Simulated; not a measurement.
# K₂S: infrared and Raman lines

K₂S (space group Fm3̄m, No. 225), a = 7.186 Å. Zone-centre modes computed with LDA by linear response (a plane-wave cutoff of 871 eV and 6 × 6 × 6 k-points). Each line is drawn with a width of 4 cm⁻¹, chosen for the plot; the lines are those of transverse modes, and the longitudinal ones of polar modes lie higher.

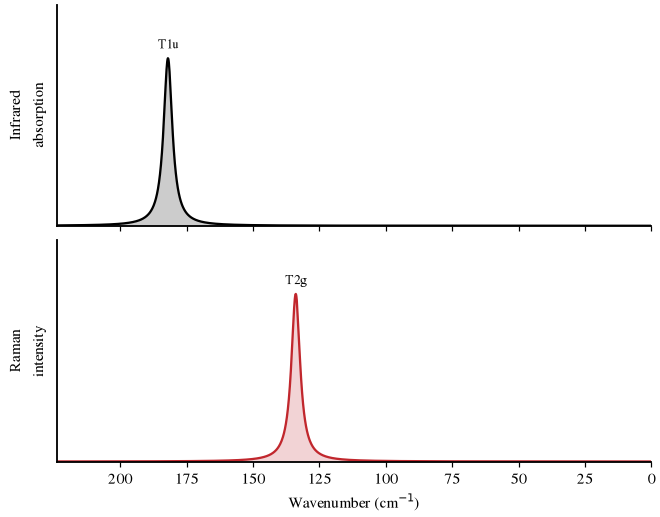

Of the 9 modes at the zone centre three are acoustic. The other 6 lie at two frequencies. Only the T1u mode at 182.0 cm⁻¹ shows in the infrared spectrum. Only the T2g mode at 133.9 cm⁻¹ shows in the Raman spectrum. No mode appears in both spectra, as must be in a crystal with inversion symmetry. The vibrations raise the dielectric constant from 3.24 (electrons alone) to 5.78. By the Lyddane–Sachs–Teller relation the longitudinal partner of the single infrared mode then lies at 243 cm⁻¹.

Cost of the run (DFPT phonons and Raman tensors, LDA, K2S, 3 atoms, k-mesh 6×6×6, cutoff 870.8 eV): 1.9 min of wall time on 4 threads of Arm Neoverse V1, shared host.
